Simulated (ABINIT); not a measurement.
# AlP (P6_3mc): G0W0 with ABINIT, start to end, part 3 of 3

Aim: the G0W0 gap of AlP (P6_3mc) on LDA, step by step.

ABINIT 10.8.3; LDA and many-body steps on it, plane waves. Known limits of the many-body steps: not at the basis limit; coarse k mesh.

So far. Step 4 (Empty states on the mesh, 3×3×2 mesh, 63 bands): On this mesh the gap is 2.102 eV. The earlier step found 1.808 eV, so this mesh misses an edge. Step 5 (Screening, 3×3×2 mesh, 55 bands, screening to 87.1 eV): Local fields lower ε∞ by 13 %. On a Γ-centred mesh this coarse the value itself is usually too large, while a short band sum pulls it down.

## 6. Self-energy, 3×3×2 mesh, 55 bands, screening to 87.1 eV

The self-energy is evaluated for the states that the input lists, and the levels follow from it, in one-shot runs by the linearised quasiparticle equation.

This step: G0W0 on LDA, plane waves, norm-conserving pseudopotentials.

File run.abi:

```
acell 3*1.0 Angstrom
rprim 
  3.863482788917 0.000000000021 0.000000000000
  -1.931741394477 3.345874242275 0.000000000000
  0.000000000000 0.000000000000 6.341443150000
ntypat 2
znucl 13 15
natom 4
typat 1 1 2 2
xred 
  0.333333333333 0.666666666667 0.000069000000
  0.666666666667 0.333333333333 0.500069000000
  0.333333333333 0.666666666667 0.374931000000
  0.666666666667 0.333333333333 0.874931000000
pp_dirpath "pseudos"
pseudos "Al.upf, P.upf"
ecut 18
ngkpt 3 3 2
nshiftk 1
shiftk 0 0 0
kptopt 1
chksymbreak 0
istwfk *1
occopt 1
irdwfk 1
optdriver 4
nband 55
gwcalctyp 0
ecutsigx 18
symsigma 1
nkptgw 2
kptgw 
  0.0000000000 0.0000000000 0.0000000000
  0.3333333333 0.3333333333 0.0000000000
bdgw 
  7 10
  6 11
ecuteps 3.2
irdscr 1
ppmodel 1
indata_prefix "in"
outdata_prefix "out"
tmpdata_prefix "tmp"
```

Run with:

```bash
> OMP_NUM_THREADS=1 mpirun -n 4 abinit run.abi > log
```

Numbers of over 12 decimals in the logs are rounded to 6 here.

The program printed:

```text
.Version 10.8.3 of ABINIT. v10.8.2 released Aug 2026.

 Symmetries : space group P6_3 m c (#186); Bravais hP (primitive hexag.)
[... echo of the input left out ...]
== DATASET  1 ==================================================================
-   mpi_nproc: 4, omp_nthreads: 1 (-1 if OMP is not activated)

--- !DatasetInfo
iteration_state: {dtset: 1, }
dimensions: {natom: 4, nkpt: 6, mband: 55, nsppol: 1, nspinor: 1, nspden: 1, mpw: 2040, }
cutoff_energies: {ecut:  18.0, pawecutdg:  -1.0, }
electrons: {nelect:   1.60000000E+01, charge:   0.00000000E+00, occopt:   1.00000000E+00, tsmear:   1.00000000E-02, }

 SIGMA: Calculation of the GW corrections

 Based on a program developped by R.W. Godby, V. Olevano, G. Onida, and L. Reining.
 Incorporated in ABINIT by V. Olevano, G.-M. Rignanese, and M. Torrent.
.Using double precision arithmetic ; gwpc =  8

[... cell and pseudopotentials left out ...]
--------------------------------------------------------------------------------

 ==== K-mesh for the wavefunctions ====
 Number of points in the irreducible wedge :     6
[... list of points left out ...]
 Together with 12 symmetry operations and time-reversal symmetry
 yields    18 points in the full Brillouin Zone.

 ==== Q-mesh for screening function ====
 Number of points in the irreducible wedge :     6
[... list of points left out ...]
 Together with 12 symmetry operations and time-reversal symmetry
 yields    18 points in the full Brillouin Zone.

 vcoul_init : cutoff-mode = AUXILIARY_FUNCTION
 q-points for optical limit:   1
     1)      0.000010    0.000020    0.000030
 setmesh: FFT mesh size selected  =    27x   27x   48
          total number of points  =        34992

 Number of electrons calculated from density =   16.0000; Expected =   16.0000
 average of density, n =  0.028923
 r_s =    2.0209
 omega_plasma =   16.4051 [eV]

 === KS Band Gaps ===
  >>>> For spin  1
   Minimum direct gap =   2.2566 [eV], located at k-point      :   0.0000  0.0000  0.0000
   Fundamental gap    =   2.1020 [eV], Top of valence bands at :   0.0000  0.0000  0.0000
                                       Bottom of conduction at :   0.3333  0.3333  0.0000
 SIGMA fundamental parameters:
 PLASMON POLE MODEL  1
 number of plane-waves for SigmaX                 1985
 number of plane-waves for SigmaC and W            135
 number of plane-waves for wavefunctions          1985
 number of bands                                    55
 number of independent spin polarizations            1
 number of spinorial components                      1
 number of k-points in IBZ                           6
 number of q-points in IBZ                           6
 number of symmetry operations                      12
 number of k-points in BZ                           18
 number of q-points in BZ                           18
 number of frequencies for dSigma/dE                 9
 frequency step for dSigma/dE [eV]                0.25
 number of omega for Sigma on real axis              0
 max omega for Sigma on real axis  [eV]           0.00
 zcut for avoiding poles [eV]                     0.10

 EPSILON^-1 parameters (SCR file):
 dimension of the eps^-1 matrix on file            135
 dimension of the eps^-1 matrix used               135
 number of plane-waves for wavefunctions          1985
 number of bands                                    55
 number of q-points in IBZ                           6
 number of frequencies                               2
 number of real frequencies                          1
 number of imag frequencies                          1

 matrix elements of self-energy operator (all in [eV])

 Perturbative Calculation

--- !SelfEnergy_ee
iteration_state: {dtset: 1, }
kpoint     : [   0.000,    0.000,    0.000, ]
spin       : 1
KS_gap     :    2.257
QP_gap     :    3.154
Delta_QP_KS:    0.897
data: !SigmaeeData |
     Band     E0 <VxcDFT>   SigX SigC(E0)      Z dSigC/dE  Sig(E)    E-E0       E
        7   4.125 -11.863 -14.118   2.024   0.772  -0.296 -12.041  -0.178   3.947
        8   4.125 -11.863 -14.118   2.024   0.772  -0.296 -12.041  -0.178   3.947
        9   6.382  -9.607  -5.102  -3.593   0.788  -0.269  -8.888   0.719   7.101
       10   7.173 -10.176  -5.506  -3.753   0.785  -0.275  -9.456   0.720   7.893

--- !SelfEnergy_ee
iteration_state: {dtset: 1, }
kpoint     : [   0.333,    0.333,    0.000, ]
spin       : 1
KS_gap     :    4.560
QP_gap     :    5.430
Delta_QP_KS:    0.870
data: !SigmaeeData |
     Band     E0 <VxcDFT>   SigX SigC(E0)      Z dSigC/dE  Sig(E)    E-E0       E
        6   1.501 -10.566 -13.352   2.440   0.762  -0.313 -10.829  -0.264   1.237
        7   1.501 -10.566 -13.352   2.440   0.762  -0.313 -10.829  -0.264   1.237
        8   1.667 -10.640 -13.428   2.393   0.762  -0.313 -10.941  -0.302   1.366
        9   6.227  -8.291  -4.201  -3.380   0.800  -0.250  -7.722   0.568   6.796
       10  10.133 -10.702  -5.455  -4.167   0.767  -0.304  -9.874   0.828  10.961
       11  10.133 -10.702  -5.455  -4.167   0.767  -0.304  -9.874   0.828  10.961

== END DATASET(S) ==============================================================
================================================================================

 -outvars: echo values of variables after computation  --------
           etotal      0.0000000000E+00
            nband          55
             nkpt           6
          spgroup         186
 [... the other variables as echoed above ...]

 Calculation completed.
```

Elapsed: 3.3 s, on 4 MPI ranks of Arm Neoverse V1, shared host; peak memory 0.34 GiB.

This step gave:

| Quantity | Value |
| --- | --- |
| G0W0 gap on the points computed | 2.849 eV |
| starting gap on the mesh | 2.102 eV |
| k of the valence top | 0, 0, 0 |
| k of the conduction bottom | 0.3333, 0.3333, 0 |
| Z at the valence top | 0.772 |
| Z at the conduction bottom | 0.8 |
| least direct G0W0 gap on the computed points | 3.154 eV |

The gap on the mesh goes from 2.10 eV to 2.85 eV, a correction of +0.75 eV. The start differs from the 1.81 eV found before because the two sample other k points.

Limits: finite bands, cutoff and mesh; coarse k mesh. v1 is the top filled band, c1 the lowest empty one. The levels before and after the correction (eV, zero at the valence-band top of each column):

|  | conduction bottom | valence top |
| --- | --- | --- |
| Kohn-Sham | 2.10 | 0.00 |
| G0W0 | 2.85 | 0.00 |

|  | level | energy (eV) |
| --- | --- | --- |
| Kohn-Sham | Γ v2-v1 | 0.000 |
| Kohn-Sham | Γ c1 | 2.257 |
| Kohn-Sham | Γ c2 | 3.048 |
| Kohn-Sham | (0.333 0.333 0) v3-v2 | -2.624 |
| Kohn-Sham | (0.333 0.333 0) v1 | -2.458 |
| Kohn-Sham | (0.333 0.333 0) c1 | 2.102 |
| Kohn-Sham | (0.333 0.333 0) c2-c3 | 6.008 |
| G0W0 | Γ v2-v1 | 0.000 |
| G0W0 | Γ c1 | 3.154 |
| G0W0 | Γ c2 | 3.946 |
| G0W0 | (0.333 0.333 0) v3-v2 | -2.710 |
| G0W0 | (0.333 0.333 0) v1 | -2.581 |
| G0W0 | (0.333 0.333 0) c1 | 2.849 |
| G0W0 | (0.333 0.333 0) c2-c3 | 7.014 |

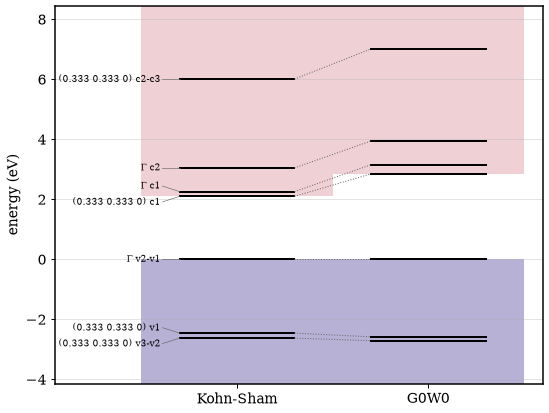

Levels before and after the correction. Shaded: valence and conduction bands.

## 7. Where the time went

Times are wall times on 4 MPI ranks of Arm Neoverse V1, shared host, good to a factor of about two.

| step | time | share | memory (GiB) |
| --- | --- | --- | --- |
| ground state | 8.2 s | 18 % | 0.27 |
| bands along the symmetry lines | 12 s | 27 % | 0.27 |
| empty states on the mesh | 18 s | 39 % | 1.1 |
| screening | 4 s | 9 % | 0.35 |
| self-energy | 3.3 s | 7 % | 0.34 |

## 8. What came out

```json
{
 "LDA gap": "1.81 eV, indirect",
 "G0W0 gap on the mesh": "2.85 eV",
 "G0W0 gap over the zone (rigid shift)": "2.55 eV",
 "GW settings": "3×3×2 mesh, 55 bands, screening to 87.1 eV, Godby-Needs plasmon pole",
 "known limits": "not at the basis limit; coarse k mesh"
}
```

**Reading.** G0W0 moves the gap on the mesh from 2.10 eV to 2.85 eV (+0.75 eV), with Z of 0.77 and 0.80 at the edges. The mesh misses the band edges by 0.29 eV in all; a rigid shift gives 2.55 eV for the zone. Local fields lower the RPA ε∞ on this mesh from 13.58 to 11.86; a Γ-centred mesh this coarse tends to raise both, most where the direct gap is narrow, while a short band sum lowers them. Only 2 of the mesh's irreducible points were corrected, so a valley elsewhere could overtake. Bands and cutoff are finite, so the gap is not at the basis limit. The miss can reach some tenths of an eV and take either sign; the mesh is an error of its own. In the G0W0 run levels were corrected at 2 k points alone, so a gap called «on the mesh» is the least over those, and an edge elsewhere would be missed. A denser mesh or path gives a starting gap of 1.81 eV: the GW mesh misses a band edge, so its gaps are not the fundamental one. The 3×3×2 mesh is coarse for this cell, which bears on the long-range parts of exchange and screening.

[Paths, hosts, dates, memory and timing lines, banners, echoed tables and standing remarks are left out of the program output.]

[Logs are printed without paths, hosts, clocks, repeated set-up lines and the standing remarks that a program may print on its own settings, such as how far it seeks lower states.]

[Runs of the session that timed out or met a known fault of the program may be left out.]

[Hosts, paths, dates, database ids (printed as entryN), source tags and the programs' standing remarks are cut or masked in the printed files.]

[G0W0 gaps are taken among the corrected bands and points alone; a level outside them can change the order at an edge.]

[Where the unnamed code stands beside ABINIT at settings called matched, ABINIT's density can come from a denser mesh and the files from another edition; pairs whose starting gaps differed by over 0.03 eV were left out, so agreement reads better than it is.]
